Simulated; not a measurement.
SiH2Cl2: single-point calculation

SiH2Cl2 (molecule in a box, 5 atoms in the cell), computed with DFT PBE+D3(BJ), scalar-relativistic, plane waves, PAW, no spin polarisation.

The structure derives from an entry of the Crystallography Open Database. It belongs to a series of runs on one base structure; here: the molecular layer at its places in the relaxed adsorbed structure. Figures and captions count atoms from 1; the log counts them from 0 in places.

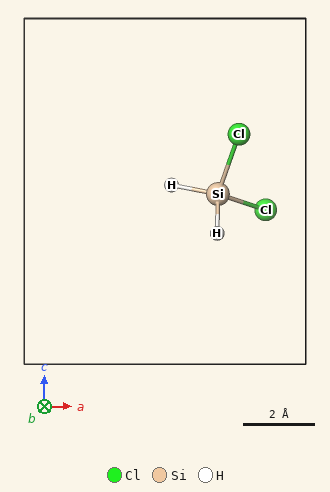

The structure as given in the input (ball-and-stick view of the cell of the calculation, with the vacuum cut short, along the b axis). Near neighbours in the crystal (not all of them lie inside the picture): Cl has 1 Si at 2.06 Å; Si has 2 Cl at 2.06 Å and 2 H at 1.48 to 1.49 Å; H has 1 Si at 1.48 to 1.49 Å.

### The input
```yaml
crystal:
  lattice:
    - [9.2158675489, 0.0, 0.0]
    - [-4.6079337744, 7.9811754152, 0.0]
    - [0.0, 0.0, 25.996452715]
  atoms:
    - { symbol: Cl, position: [-0.2368569997, -0.3720447553, 0.6532352694] }
    - { symbol: Si, position: [-0.3117593764, -0.3016507917, 0.587942172] }
    - { symbol: Cl, position: [-0.1419143629, -0.0556207782, 0.5707069415] }
    - { symbol: H, position: [-0.3142000831, -0.4090875966, 0.5449839719] }
    - { symbol: H, position: [-0.4769018661, -0.315553303, 0.5977910895] }
basis:
  ecutwfc: 420
kpoints:
  mp_grid: { grid: [2, 2, 1] }
hamiltonian:
  xc: pbe
  dispersion: d3bj
scf:
  occupations: { method: gaussian, width: 0.05 }
output:
  forces: true
  eigenvalues: true
  write_density: true
  volumetric_format: npy
efield:
  axis: 3
  dipole_correction: true
  ramp_width: 0.04
```

Machine: 4 threads of Arm Neoverse V2, 24 GiB of memory available, shared host.

Command:
```bash
dft run input.yaml --threads 4 --pin off --max-ram 10240MiB --backend cpu --events-out ev --progress --plain --runs-dir out
```

### What the program printed
```
Engine: dft, aarch64-unknown-linux-gnu
Pseudopotentials: kind: paw
Pseudopotential: Cl, paw, valence charge 7, recommended cutoff 420 eV (normal), Cl.paw
Pseudopotential: Si, paw, valence charge 4, recommended cutoff 420 eV (normal), Si.paw
Pseudopotential: H, paw, valence charge 1, recommended cutoff 420 eV (normal), H.paw
Functional definition: PBE
  parameter kappa = 0.804
  parameter beta = 0.06672455060314922
  exchange = pbe_x(kappa = kappa, mu = beta*pi^2/3)
  correlation = pbe_c(beta = beta)
Crystal: 5 atoms, lattice volume = 1912.129 Å³
Basis set: ecut = 420 eV, 37407 PW (Γ), exchange–correlation on 128×128×360 points (8 copies of the dense FFT grid, shifted against one another)
Bands: 15, of which v1, the nominal top of the filled ones, is band 10 counted from 1 (9 counted from 0)
Symmetry: 1 space group operations
Space group: P1 (ITA 1), of the structure as read, at distance tolerance 1.2e-4 Å
k-points: 4
Non-local potential: Cl, projectors of the file, l = 0: 2, l = 1: 2, l = 2: 2
Non-local potential: Si, projectors of the file, l = 0: 2, l = 1: 2, l = 2: 2
Non-local potential: H, projectors of the file, l = 0: 2, l = 1: 1
PAW form: soft (Blöchl's): semilocal exchange-correlation on the pseudo side does not see the compensation charge
PAW one-centre angular grid: Cl, 110 points (default); XC on 64 Gauss nodes
PAW one-centre angular grid: Si, 110 points (default); XC on 64 Gauss nodes
PAW one-centre angular grid: H, 110 points (default); XC on 64 Gauss nodes
Initial density: superposition of atomic densities (neutral atoms: chi_scale 0, normalization atom), corrected by the library's trained network
Initial wavefunctions: pseudopotential atomic-orbital guess
Functional: x = pbe(κ = 0.804, μ = 0.2195149727645171), c = pbe(β = 0.06672455060314922)
SCF iter   1: F=—  HF=-2829.798328 eV  |F-HF|=—  |Δ(HF+E_count)|=         —  Δρ=6.47e-4  dr2=2.88e-2  ethr=1.77e-3  p=-0.071 e·Å  D=-6.71e-3 V/Å  ΔV_dip=0.17 eV  dr2_dipole=2.63e-4  V_vac-E_F(+/−)=4.56/4.38 eV  ⟨swp⟩=12.0  Hψ=590  notcnv=0
efield: sawtooth ramp at fractional position 0.0791 (placed from the atoms, in the widest stretch of the axis that holds none; the zero of the levels goes with the place), width 0.0400; the density the first Hamiltonian is built on has a dipole p = -0.071 e·Å; the dipole correction subtracts the counter field D = -6.71e-3 V/Å, which shifts the + side's vacuum level by +0.17 eV against the − side's; the planar-averaged density in the ramp window peaks in size at 4.9e-8 e/Å³
preconditioner: auto → Resta (q_TF=auto, 1.276 Å⁻¹)  ε∞=1.1  [insulator: Δε(μ)=6.421 eV  Ē_g=9.018 eV  σ=0.050 eV  W_gap=1.00  n_scr=64 (ndim 8)  ℏωp=3.4 eV  f_vac=0.892  D(μ)=0.00/eV (n_scr^D=0)  ε∞_Penn≈1.1  vacuum switching on, ρ_ref=5.9e-3 e/Å³]
SCF iter   2: F=—  HF=-2829.793650 eV  |F-HF|=—  |Δ(HF+E_count)|=   4.68e-3  Δρ=4.41e-4  dr2=6.34e-3  ethr=1.44e-4  p=-0.107 e·Å  D=-1.01e-2 V/Å  ΔV_dip=0.26 eV  dr2_dipole=1.43e-6  V_vac-E_F(+/−)=4.69/4.42 eV  ⟨swp⟩=3.8  Hψ=157  notcnv=0  defer=4
SCF iter   3: F=—  HF=-2829.792324 eV  |F-HF|=—  |Δ(HF+E_count)|=   1.33e-3  Δρ=1.27e-4  dr2=3.28e-4  ethr=3.17e-5  p=-0.104 e·Å  D=-9.83e-3 V/Å  ΔV_dip=0.26 eV  dr2_dipole=3.75e-6  V_vac-E_F(+/−)=4.68/4.43 eV  ⟨swp⟩=2.0  Hψ=84  notcnv=0  defer=4
SCF iter   4: F=—  HF=-2829.793043 eV  |F-HF|=—  |Δ(HF+E_count)|=   7.19e-4  Δρ=3.06e-5  dr2=3.04e-5  ethr=1.64e-6  p=-0.111 e·Å  D=-1.05e-2 V/Å  ΔV_dip=0.27 eV  dr2_dipole=6.13e-8  V_vac-E_F(+/−)=4.71/4.44 eV  ⟨swp⟩=2.8  Hψ=107  notcnv=0  defer=4
SCF iter   5: F=—  HF=-2829.793143 eV  |F-HF|=—  |Δ(HF+E_count)|=   9.92e-5  Δρ=8.02e-6  dr2=1.73e-6  ethr=1.52e-7  p=-0.112 e·Å  D=-1.06e-2 V/Å  ΔV_dip=0.27 eV  dr2_dipole=2.43e-8  V_vac-E_F(+/−)=4.72/4.44 eV  ⟨swp⟩=2.0  Hψ=104  notcnv=0  defer=4
SCF iter   6: F=—  HF=-2829.793150 eV  |F-HF|=—  |Δ(HF+E_count)|=   7.05e-6  Δρ=2.38e-6  dr2=1.81e-7  ethr=8.63e-9  p=-0.112 e·Å  D=-1.06e-2 V/Å  ΔV_dip=0.28 eV  dr2_dipole=1.98e-9  V_vac-E_F(+/−)=4.72/4.44 eV  ⟨swp⟩=2.2  Hψ=95  notcnv=0  defer=4
SCF iter   7: F=-2829.793150 eV  HF=-2829.793150 eV  |F-HF|=9.94e-9  |Δ(HF+E_count)|=   1.07e-8  Δρ=6.62e-7  dr2=1.22e-8  ethr=5.00e-10  p=-0.112 e·Å  D=-1.06e-2 V/Å  ΔV_dip=0.28 eV  dr2_dipole=2.66e-12  V_vac-E_F(+/−)=4.72/4.44 eV  ⟨swp⟩=18.5  Hψ=408  notcnv=0
SCF 1 converged in 7 iterations: F = -2829.793150 eV  dr2 = 1.22e-8
  greatest PAW one-centre occupation: 0.909 electrons in one spin orbital (limit 2), on the Cl atom at site 0 (counted from 0), in its partial waves of l = 0
```

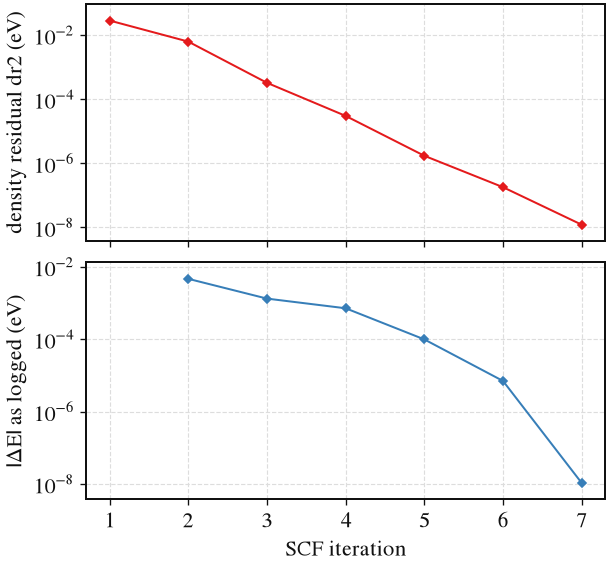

Convergence of the self-consistent field: density residual dr2 and size of the energy change against the SCF iteration. The residual falls at every step.

```
SCF converged after 7 iterations
Free energy (F): -2829.793150 eV
Harris-Foulkes:  -2829.793150 eV  (|F-HF|=9.94e-9)
Internal energy: -2829.793150 eV  (E = F + TS)
E sigma→0 (E₀):  -2829.793150 eV
Fermi energy:    -4.219083 eV
Dipole field:    D = -0.010602 V/Å  (p = -0.112037 e·Å, saw-weighted, corrected)
Work function:   Φ+ = 4.7204 eV   Φ− = 4.4448 eV
Levels:          The Fermi level and band energies are counted from a zero that moves with the ramp; work functions are not
--- Per-component energies (eV) ---
  E_band       = -230.640076
  E_kinetic    = 389.447752
  E_local      = -3143.993440  (includes V_loc(G=0)·N_el)
  E_nonlocal   = 85.212855
  E_hartree    = 1374.147049
  E_xc         = -286.170695
  E_vxc        = -312.149015  (∫ρ·V_xc dr)
  E_paw        = -1832.360212  (= ΣΔE_a)
  E_vpaw       = 2.528258  (= ΣTr[D̂ρ^β])
  E_aug_tail   = -0.002316  (compensation charges beyond the density's cutoff)
  E_efield     = 0.000594  (sawtooth field / dipole correction)
  E_vefield    = 0.023223  (∫n·V_field dr)
  E_ewald      = 584.052537
  E_disp       = -0.127275  (pairwise vdW)
  E_smearing   = -0.000000  (= −TS)
  E_closure    = 0.000000  (closes the sum)
  Σ components = -2829.793150   (vs F -2829.793150, Δ=0.00e0)
--- Forces (eV/Å), atoms counted from 1 ---
  atom   1  Cl    -0.03702465     0.00488976    -0.02428429
  atom   2  Si     0.08024468     0.03827180     0.05046966
  atom   3  Cl    -0.02606820    -0.06939995    -0.01017234
  atom   4  H     -0.03611198     0.03236802    -0.00356423
  atom   5  H      0.01896370    -0.00613590    -0.01243602
  max |Σ_I F_I| component: 1.28e-5 eV/Å
--- Band table (eV) ---
  k-point 0: bands = ["-20.9903", "-20.4133", "-13.3725", "-9.9626", "-9.7688", "-9.6860", "-8.0808", "-7.9371", "-7.6902", "-7.4196", "-0.8868", "-0.6971", "-0.5683", "0.2661", "0.3136"]
  k-point 1: bands = ["-20.9902", "-20.4133", "-13.3728", "-9.9623", "-9.7677", "-9.6865", "-8.0803", "-7.9354", "-7.6903", "-7.4207", "-0.9937", "-0.7984", "-0.3207", "0.3899", "0.6112"]
  k-point 2: bands = ["-20.9903", "-20.4133", "-13.3728", "-9.9622", "-9.7682", "-9.6863", "-8.0799", "-7.9372", "-7.6899", "-7.4190", "-1.0193", "-0.7410", "-0.2809", "0.3421", "0.5834"]
  k-point 3: bands = ["-20.9903", "-20.4133", "-13.3725", "-9.9627", "-9.7683", "-9.6870", "-8.0805", "-7.9354", "-7.6907", "-7.4195", "-0.8794", "-0.7349", "-0.1743", "0.1849", "0.3209"]
```

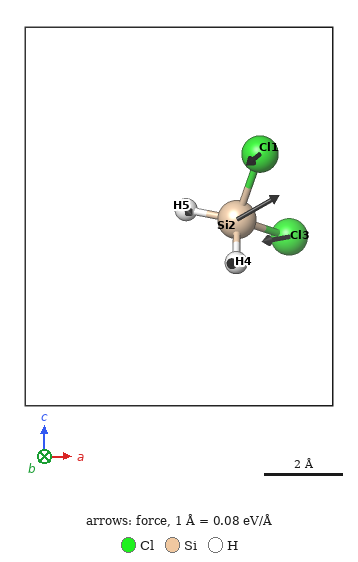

Forces on the atoms as black arrows (ball-and-stick view of the cell of the calculation, with the vacuum cut short, along the b axis; atoms are numbered from 1 in the order of the input). The largest act on Si2 (0.10 eV/Å); Cl3 (0.07 eV/Å); H4 (0.05 eV/Å); Cl1 (0.04 eV/Å). The geometry is not a stationary point of this energy.

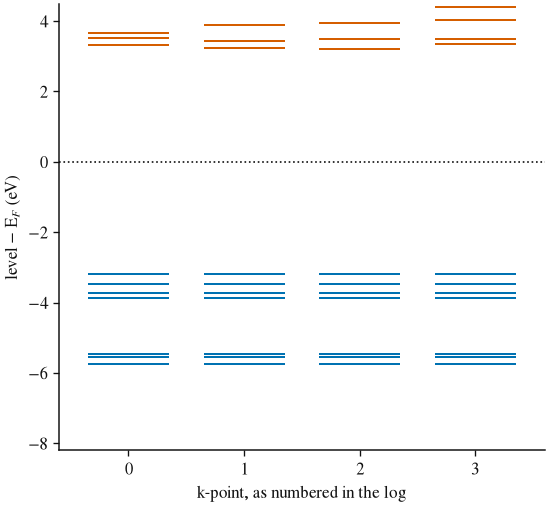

Kohn–Sham levels near the Fermi level (dotted) at the few k-points that the log prints; levels within 0.02 eV of each other stand side by side. Among these points the highest filled and lowest empty levels are 6.40 eV apart, which is the gap on the mesh.

### Key numbers

- outcome: converged
- electrons treated: 20
- free energy: −2829.7931 eV
- Fermi energy: −4.219 eV
- gap on the k-point mesh: 6.40 eV
- largest force (length of the vector): 0.102 eV/Å
- wall time: 3.6 s (CPU time 13 s)
- peak memory: 1.5 GiB
